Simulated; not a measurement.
# BeAs+ (triplet): one geometry, many settings at distance As1–Be2 = 3.468 Å

What do other methods and options give for BeAs+ (triplet) at this geometry, and how long do they take?

Computed with an electronic-structure code, Gaussian basis. Level: the settings change from run to run.

52 further runs of the same task are left out: 25 for a known fault of the program, 2 for a mislabelled method, 20 that didn't finish, 5 set aside as unsound or not needed.

### 1 The geometry

The geometry derives from a PBE0/def2-TZVP stationary point (not a proven minimum). One bond is set to the value named and the two fragments are kept rigid. No spin-orbit coupling is included. The filled d shell of As may be among the frozen orbitals whatever the setting's name suggests; the logs give the count.

2 atoms, charge 1, spin multiplicity 3.

Atoms are counted from 1 here; the program's logs count them from 0.

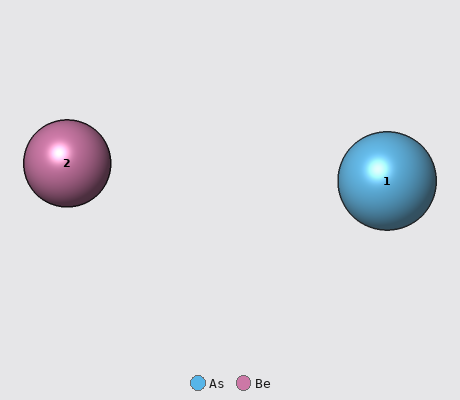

The geometry (arsenic blue, beryllium pink); atoms are numbered from 1 in the order of the file.

### 2 CCSD(T)/cc-pVDZ

in.yaml reads:

```yaml
crystal:
  periodic: [false, false, false]
  atoms:
    - {symbol: As, position_ang: [0.000000, 0.000000, 0.000000]}
    - {symbol: Be, position_ang: [0.000000, 0.000000, 3.468000]}
basis:
  gaussian: {orbitals: cc-pVDZ}
total_charge: 1
magnetization: {spin_polarized: true, initial_magnetization: 2}
hamiltonian: {xc: {name: PBE0}}
correlation: {method: ccsd_t, electrons: outside_noble_gas, diis_vectors: 4}
scf: {lower_state_search: off}
```

The run is started by

```
$ dft run in.yaml --threads 1 --pin off --events-out ev --progress --plain --max-ram 2393MiB
```

What it wrote, shortened:

```text
Functional definition: PBE0
  name "PBE0"
  cite "Adamo & Barone, J. Chem. Phys. 110, 6158 (1999) doi:10.1063/1.478522"
  cite "Perdew, Burke & Ernzerhof, Phys. Rev. Lett. 77, 3865 (1996) doi:10.1103/PhysRevLett.77.3865"
  parent pbe
[...]
459 factors; integrals over basis functions are off by at most 7.4e-4 eV
[...]
mean field -61221.71619465 eV, -2249.8565725838 hartree, gradient 3.0e-6 eV, S^2 2.510749; 0 other end points of the search recorded, 0 dependent functions left out
15 core orbitals not correlated: weight in the atoms' cores, before any rotation towards them, 1.000 or more for the frozen orbitals, at most 0.000 for the correlated occupied ones
reference -61183.36819358 eV, -2248.4473095374 hartree; 4, 2 occupied and 22, 24 virtual orbitals, 459 factors
second order -1.83006639 eV of doubles, -0.10685568 eV of singles
cycle   1  -2.30959586 eV  change   -3.7e-1 eV  update   5.5e-2
[...]
cycle  22  -2.48194283 eV  change    6.4e-6 eV  update   7.2e-6
perturbative correction -0.06538788 eV, -0.0024029603 hartree
WARN: these amplitudes may be one of several solutions (largest doubles amplitude 0.15, level shift 0.00 eV)
Total energy: -61185.91552429 eV, -2248.5409222144 hartree
Checks for a lower state left out: stability, starts, cluster_reference, orbital_swaps, neighbouring_geometries, increment
```

Wall time 1.2 s (1 thread of Arm Neoverse V2, shared host).

From the report: ⟨S²⟩ of the determinant 2.511 (pure triplet: 2.00); correlation -2.5473 eV; T1 0.020; largest double amplitude 0.15. The determinant is far from a pure spin state, so its energy mixes those of several spin states (harmless only where they are near-degenerate, as at dissociation). The orbitals are Kohn-Sham ones, so correlation energy and T1 don't compare with those on Hartree-Fock orbitals. The report flags that the cluster equations may have other roots.

### 3 MP2 on ROHF/6-31G

in.yaml reads:

```yaml
crystal:
  periodic: [false, false, false]
  atoms:
    - {symbol: As, position_ang: [0.000000, 0.000000, 0.000000]}
    - {symbol: Be, position_ang: [0.000000, 0.000000, 3.468000]}
basis:
  gaussian: {orbitals: 6-31G}
total_charge: 1
magnetization: {spin_polarized: false, initial_magnetization: 2}
correlation: {method: mp2, electrons: all}
output: {forces: true}
```

Same command.

What it wrote, shortened:

```text
Functional definition: HF
  name "HF"
  cite "Fock, Z. Phys. 61, 126 (1930) doi:10.1007/BF01340294"
  parent pbe
[...]
375 factors; integrals over basis functions are off by at most 5.5e-4 eV
[...]
mean field -61174.43349314 eV, -2248.1189653524 hartree, gradient 2.0e-6 eV, S^2 2.000000; 9 other end points of the search recorded, 0 dependent functions left out
unrestricted determinant -61175.31347416 eV, -2248.1513040585 hartree, S^2 2.8254
reference -61174.43349314 eV, -2248.1189653524 hartree; 19, 17 occupied and 19, 21 virtual orbitals, 375 factors
second order -6.70319062 eV of doubles, -0.02970253 eV of singles
[...]
Total energy: -61181.16638629 eV, -2248.3663946120 hartree
Atom 0 at     0.000000     0.000000     0.000000 Å, force     0.000000    -0.000000     0.983149 eV/Å
Atom 1 at     0.000000     0.000000     3.468000 Å, force    -0.000000     0.000000    -0.983149 eV/Å
Dipole moment:     0.000000     0.000000     1.384278 e Å
```

Run time: 1.1 s. Hardware: 1 thread of Arm Neoverse V2, shared host.

### 4 NEVPT2(2,5)/cc-pVDZ

in.yaml reads:

```yaml
crystal:
  periodic: [false, false, false]
  atoms:
    - {symbol: As, position_ang: [0.000000, 0.000000, 0.000000]}
    - {symbol: Be, position_ang: [0.000000, 0.000000, 3.468000]}
basis:
  gaussian: {orbitals: cc-pVDZ, point_charges: [{charge: -1.00, position_ang: [3.605, 0.116, -0.143]}]}
total_charge: 1
magnetization: {spin_polarized: false, initial_magnetization: 2}
correlation: {method: sc_nevpt2, electrons: outside_noble_gas, active_space: {window: {electrons: 2, orbitals: 5}}}
```

Same command.

What it wrote, shortened:

```text
Functional definition: HF
  name "HF"
  cite "Fock, Z. Phys. 61, 126 (1930) doi:10.1007/BF01340294"
  parent pbe
[...]
459 factors; integrals over basis functions are off by at most 7.4e-4 eV
[...]
mean field -61186.35358031 eV, -2248.5570204763 hartree, gradient 7.1e-6 eV, S^2 2.000000; 8 other end points of the search recorded, 0 dependent functions left out
reference -61186.35358031 eV, -2248.5570204763 hartree; 19, 17 occupied and 22, 24 virtual orbitals, 459 factors
state -61186.46869345 eV, -2248.5612508063 hartree
state -61186.46869345 eV, -2248.5612508063 hartree; corrected -61188.47646028 eV, -2248.6350348762 hartree
WARN: 1 active orbitals are nearly empty or full. The corrections depend on them more than the energy does, and are more stable in an active space without them
Total energy: -61188.47646028 eV, -2248.6350348762 hartree
```

It took 2.3 s on 1 thread of Arm Neoverse V2, shared host.

From the report: 25 determinants; active occupations 1.00, 1.00, 0.00, 0.00, 0.00. The report marks this result as in doubt.

### 5 HF/cc-pVDZ

in.yaml reads:

```yaml
crystal:
  periodic: [false, false, false]
  atoms:
    - {symbol: As, position_ang: [0.000000, 0.000000, 0.000000]}
    - {symbol: Be, position_ang: [0.000000, 0.000000, 3.468000]}
basis:
  gaussian: {orbitals: cc-pVDZ}
total_charge: 1
magnetization: {spin_polarized: false, initial_magnetization: 2}
hamiltonian: {xc: hf}
scf: {lower_state_search: light}
output: {orbitals: {seedname: orbitals}}
```

The command is unchanged.

What it wrote:

```text
Functional definition: HF
  name "HF"
  cite "Fock, Z. Phys. 61, 126 (1930) doi:10.1007/BF01340294"
  parent pbe
  exchange = exact_x
  correlation = 0
459 factors; integrals over basis functions are off by at most 7.4e-4 eV
mean field evaluation 1: about -61182.0714 eV, gradient 8.4e0 eV
mean field evaluation 2: about -61182.0747 eV, gradient 8.4e0 eV
mean field evaluation 4: about -61182.8013 eV, gradient 1.0e0 eV
mean field evaluation 8: about -61182.8168 eV, gradient 2.0e-1 eV
mean field evaluation 16: about -61181.6850 eV, gradient 5.1e0 eV
mean field evaluation 32: about -61182.1268 eV, gradient 6.8e-1 eV
mean field evaluation 64: about -61181.9552 eV, gradient 3.9e0 eV
mean field evaluation 96: about -61182.8168 eV, gradient 2.0e-1 eV
mean field -61182.81742352 eV, -2248.4270691111 hartree, gradient 1.7e-5 eV, S^2 2.000000; 4 other end points of the search recorded, 0 dependent functions left out
reference -61182.81742352 eV, -2248.4270691111 hartree; 19, 17 occupied and 22, 24 virtual orbitals, 459 factors
Total energy: -61182.81742352 eV, -2248.4270691111 hartree
```

Wall time 0.93 s (1 thread of Arm Neoverse V2, shared host).

### 6 CISD/STO-3G

in.yaml reads:

```yaml
crystal:
  periodic: [false, false, false]
  atoms:
    - {symbol: As, position_ang: [0.000000, 0.000000, 0.000000]}
    - {symbol: Be, position_ang: [0.000000, 0.000000, 3.468000]}
basis:
  gaussian: {orbitals: STO-3G}
total_charge: 1
magnetization: {spin_polarized: false, initial_magnetization: 2}
correlation: {active_space: {ras: {orbitals: [2, 2, 4], electrons: 6, max_holes: 2, max_particles: 2}, fixed_orbitals: true}}
output: {forces: true}
```

The command is unchanged.

What it wrote, shortened:

```text
Functional definition: HF
  name "HF"
  cite "Fock, Z. Phys. 61, 126 (1930) doi:10.1007/BF01340294"
  parent pbe
[...]
230 factors; integrals over basis functions are off by at most 7.9e-5 eV
[...]
mean field -60501.45906324 eV, -2223.3876112122 hartree, gradient 3.3e-6 eV, S^2 2.000000; 7 other end points of the search recorded, 0 dependent functions left out
reference -60501.45906324 eV, -2223.3876112122 hartree; 19, 17 occupied and 4, 6 virtual orbitals, 230 factors
state -60502.94624825 eV, -2223.4422642533 hartree
[...]
Total energy: -60502.94624825 eV, -2223.4422642533 hartree
Atom 0 at     0.000000     0.000000     0.000000 Å, force     0.000000    -0.000000     1.090200 eV/Å
Atom 1 at     0.000000     0.000000     3.468000 Å, force    -0.000000     0.000000    -1.090200 eV/Å
Dipole moment:     0.000000    -0.000000     0.574379 e Å
```

It took 0.3 s on 1 thread of Arm Neoverse V2, shared host.

From the report: 192 determinants.

### 7 HF/cc-pVDZ

in.yaml reads:

```yaml
crystal:
  periodic: [false, false, false]
  atoms:
    - {symbol: As, position_ang: [0.000000, 0.000000, 0.000000]}
    - {symbol: Be, position_ang: [0.000000, 0.000000, 3.468000]}
basis:
  gaussian: {orbitals: cc-pVDZ, fitting: {mean_field: def2-universal-jkfit}}
total_charge: 1
magnetization: {spin_polarized: false, initial_magnetization: 2}
hamiltonian: {xc: hf}
output: {orbitals: {seedname: orbitals}}
```

Launched as before.

What it wrote:

```text
Functional definition: HF
  name "HF"
  cite "Fock, Z. Phys. 61, 126 (1930) doi:10.1007/BF01340294"
  parent pbe
  exchange = exact_x
  correlation = 0
317 factors; integrals over basis functions are off by at most 3.2e-1 eV
mean field evaluation 1: about -61182.0754 eV, gradient 8.4e0 eV
mean field evaluation 2: about -61182.7068 eV, gradient 3.7e0 eV
mean field evaluation 4: about -61182.8158 eV, gradient 2.0e-1 eV
mean field evaluation 8: about -61182.4535 eV, gradient 1.8e0 eV
mean field evaluation 16: about -61181.9486 eV, gradient 2.7e0 eV
mean field evaluation 32: about -61182.0511 eV, gradient 1.0e-5 eV
mean field evaluation 64: about -61178.0202 eV, gradient 2.0e0 eV
mean field -61182.81639071 eV, -2248.4270311561 hartree, gradient 5.9e-6 eV, S^2 2.000000; 6 other end points of the search recorded, 0 dependent functions left out
reference -61182.81639071 eV, -2248.4270311561 hartree; 19, 17 occupied and 22, 24 virtual orbitals, 317 factors
Total energy: -61182.81639071 eV, -2248.4270311561 hartree
```

Wall time 0.66 s (1 thread of Arm Neoverse V2, shared host).

### 8 FCI/STO-3G

in.yaml reads:

```yaml
crystal:
  periodic: [false, false, false]
  atoms:
    - {symbol: As, position_ang: [0.000000, 0.000000, 0.000000]}
    - {symbol: Be, position_ang: [0.000000, 0.000000, 3.468000]}
basis:
  gaussian: {orbitals: STO-3G}
total_charge: 1
magnetization: {spin_polarized: false, initial_magnetization: 2}
correlation: {method: fci, electrons: outside_noble_gas}
scf: {lower_state_search: light}
output: {forces: true}
```

Same command.

What it wrote, shortened:

```text
Functional definition: HF
  name "HF"
  cite "Fock, Z. Phys. 61, 126 (1930) doi:10.1007/BF01340294"
  parent pbe
[...]
266 factors; integrals over basis functions are off by at most 7.6e-8 eV
[...]
mean field -60501.45906889 eV, -2223.3876114199 hartree, gradient 3.2e-6 eV, S^2 2.000000; 7 other end points of the search recorded, 0 dependent functions left out
determinant -60501.45906889 eV, -2223.3876114199 hartree, with singles and doubles -60502.97516187 eV, -2223.4433268091 hartree
determinant -60500.87718652 eV, -2223.3662276372 hartree, with singles and doubles -60502.57482271 eV, -2223.4286146166 hartree
determinant -60501.45906889 eV, -2223.3876114199 hartree, with singles and doubles -60502.97289826 eV, -2223.4432436229 hartree
determinant -60500.87718652 eV, -2223.3662276372 hartree, with singles and doubles -60502.56476634 eV, -2223.4282450517 hartree
unrestricted determinant -60501.93946213 eV, -2223.4052655459 hartree, S^2 2.6326
15 core orbitals not correlated: weight in the atoms' cores, before any rotation towards them, 1.000 or more for the frozen orbitals, at most 0.000 for the correlated occupied ones
reference -60501.45906889 eV, -2223.3876114199 hartree; 4, 2 occupied and 4, 6 virtual orbitals, 266 factors
state -60502.98780055 eV, -2223.4437912721 hartree
[...]
Total energy: -60502.98780055 eV, -2223.4437912721 hartree
Atom 0 at     0.000000     0.000000     0.000000 Å, force     0.000000    -0.000000     1.069255 eV/Å
Atom 1 at     0.000000     0.000000     3.468000 Å, force    -0.000000     0.000000    -1.069255 eV/Å
Dipole moment:    -0.000000    -0.000000     0.545912 e Å
```

It took 0.45 s on 1 thread of Arm Neoverse V2, shared host.

From the report: 776 determinants, symmetry A2.

### 9 CCSD(T) on ROHF/x2c-TZVPPall

in.yaml reads:

```yaml
crystal:
  periodic: [false, false, false]
  atoms:
    - {symbol: As, position_ang: [0.000000, 0.000000, 0.000000]}
    - {symbol: Be, position_ang: [0.000000, 0.000000, 3.468000]}
basis:
  gaussian: {orbitals: x2c-TZVPPall}
total_charge: 1
magnetization: {spin_polarized: false, initial_magnetization: 2}
correlation: {method: ccsd_t, electrons: outside_noble_gas}
```

The command is unchanged.

What it wrote, shortened:

```text
Functional definition: HF
  name "HF"
  cite "Fock, Z. Phys. 61, 126 (1930) doi:10.1007/BF01340294"
  parent pbe
[...]
476 factors; integrals over basis functions are off by at most 1.0e-3 eV
[...]
mean field -61859.29886813 eV, -2273.2873036650 hartree, gradient 5.4e-6 eV, S^2 2.000000; 11 other end points of the search recorded, 0 dependent functions left out
[...]
determinant -61859.29886813 eV, -2273.2873036650 hartree, with singles and doubles -61862.78933993 eV, -2273.4155761377 hartree
determinant -61858.52865247 eV, -2273.2589987615 hartree, with singles and doubles -61861.95421117 eV, -2273.3848857217 hartree
determinant -61858.51810531 eV, -2273.2586111605 hartree, with singles and doubles -61861.96301521 eV, -2273.3852092643 hartree
determinant -61857.60193539 eV, -2273.2249425369 hartree, with singles and doubles -61860.57919494 eV, -2273.3343548075 hartree
[...]
determinant -61858.84795138 eV, -2273.2707327800 hartree, with singles and doubles -61862.78681007 eV, -2273.4154831670 hartree
determinant -61858.84795138 eV, -2273.2707327800 hartree, with singles and doubles -61862.74445670 eV, -2273.4139267094 hartree
determinant -61859.29886813 eV, -2273.2873036650 hartree, with singles and doubles -61862.75956673 eV, -2273.4144819928 hartree
unrestricted determinant -61860.22051419 eV, -2273.3211735331 hartree, S^2 2.8263
15 core orbitals not correlated: weight in the atoms' cores, before any rotation towards them, 1.000 or more for the frozen orbitals, at most 0.000 for the correlated occupied ones
reference -61859.29886813 eV, -2273.2873036650 hartree; 4, 2 occupied and 48, 50 virtual orbitals, 476 factors
second order -2.51337222 eV of doubles, -0.08047782 eV of singles
cycle   1  -3.46069858 eV  change    1.9e-8 eV  update   1.5e-6
perturbative correction -0.15810249 eV, -0.0058101593 hartree
Total energy: -61862.91766920 eV, -2273.4202921514 hartree
Relativity: scalar
```

It took 8 s on 1 thread of Arm Neoverse V2, shared host.

From the report: correlation -3.6188 eV; T1 0.108; largest double amplitude 0.22.

### 10 CCSDT(Q) on ROHF/cc-pVDZ

in.yaml reads:

```yaml
crystal:
  periodic: [false, false, false]
  atoms:
    - {symbol: As, position_ang: [0.000000, 0.000000, 0.000000]}
    - {symbol: Be, position_ang: [0.000000, 0.000000, 3.468000]}
basis:
  gaussian: {orbitals: cc-pVDZ}
total_charge: 1
magnetization: {spin_polarized: false, initial_magnetization: 2}
correlation: {method: ccsdt_q, electrons: outside_noble_gas}
accuracy: high
```

The command is unchanged.

What it wrote, shortened:

```text
Functional definition: HF
  name "HF"
  cite "Fock, Z. Phys. 61, 126 (1930) doi:10.1007/BF01340294"
  parent pbe
[...]
739 factors; integrals over basis functions are off by at most 4.5e-9 eV
[...]
mean field -61182.81742654 eV, -2248.4270692222 hartree, gradient 1.7e-8 eV, S^2 2.000000; 13 other end points of the search recorded, 0 dependent functions left out
[...]
determinant -61182.81742654 eV, -2248.4270692222 hartree, with singles and doubles -61185.93162035 eV, -2248.5415137338 hartree
determinant -61182.05225904 eV, -2248.3989498353 hartree, with singles and doubles -61185.07803439 eV, -2248.5101450283 hartree
determinant -61182.04292792 eV, -2248.3986069230 hartree, with singles and doubles -61185.05895964 eV, -2248.5094440441 hartree
determinant -61181.04512946 eV, -2248.3619385059 hartree, with singles and doubles -61183.47683226 eV, -2248.4513019353 hartree
[...]
determinant -61182.36792444 eV, -2248.4105503248 hartree, with singles and doubles -61185.91250382 eV, -2248.5408112141 hartree
determinant -61182.36792444 eV, -2248.4105503248 hartree, with singles and doubles -61185.91569331 eV, -2248.5409284257 hartree
determinant -61182.81742654 eV, -2248.4270692222 hartree, with singles and doubles -61185.93009275 eV, -2248.5414575957 hartree
unrestricted determinant -61183.73273030 eV, -2248.4607060150 hartree, S^2 2.8251
15 core orbitals not correlated: weight in the atoms' cores, before any rotation towards them, 1.000 or more for the frozen orbitals, at most 0.000 for the correlated occupied ones
reference -61182.81742654 eV, -2248.4270692222 hartree; 4, 2 occupied and 22, 24 virtual orbitals, 739 factors
second order -2.14108303 eV of doubles, -0.07711870 eV of singles
cycle   1  -2.72723245 eV  change   -5.1e-1 eV  update   1.1e-1
[...]
cycle  40  -3.25278075 eV  change   2.8e-10 eV  update  3.6e-10
perturbative correction -0.00682209 eV, -0.0002507073 hartree
Total energy: -61186.07702939 eV, -2248.5468574173 hartree
```

Wall time 8.5 s (1 thread of Arm Neoverse V2, shared host).

From the report: correlation -3.2596 eV; T1 0.090; largest double amplitude 0.27.

### 11 All runs side by side

Where basis and cores are those of an earlier FCI/cc-pVDZ run (-61186.0783 eV), and the state is the same kind, the miss against it is given. † marks a result that the program doubts.

| level | correlated | functions | energy (eV) | from FCI (meV) | time |
| --- | --- | --- | --- | --- | --- |
| CCSD(T)/cc-pVDZ (on PBE0 orbitals) † | outside noble gas | 41 | -61185.9155 | 162.8 | 1.2 s |
| MP2 on ROHF/6-31G | all | 38 | -61181.1664 |  | 1.1 s |
| NEVPT2(2,5)/cc-pVDZ (beside a point charge) † | outside noble gas | 41 | -61188.4765 |  | 2.3 s |
| HF/cc-pVDZ |  | 41 | -61182.8174 | 3260.9 | 0.93 s |
| CISD/STO-3G | outside noble gas | 23 | -60502.9462 |  | 0.3 s |
| HF/cc-pVDZ |  | 41 | -61182.8164 | 3261.9 | 0.66 s |
| FCI/STO-3G | outside noble gas | 23 | -60502.9878 |  | 0.45 s |
| CCSD(T) on ROHF/x2c-TZVPPall | outside noble gas | 67 | -61862.9177 |  | 8 s |
| CCSDT(Q) on ROHF/cc-pVDZ | outside noble gas | 41 | -61186.0770 | 1.3 | 8.5 s |

### 12 What came out

```
quantity                            value
    runs                                9
quickest               CISD/STO-3G, 0.3 s
 slowest  CCSDT(Q) on ROHF/cc-pVDZ, 8.5 s
```

Total energies in different bases, with other cores or another treatment of relativity can't be set against each other. CCSDT(Q) on ROHF/cc-pVDZ took 28 times as long as CISD/STO-3G; the jobs differ in more than the method. Among the correlated runs with a miss given, it spans +1 to +163 meV. Hartree-Fock, CASSCF and CASCI lack dynamic correlation by design. Cores frozen from Kohn-Sham orbitals shift the total energy.
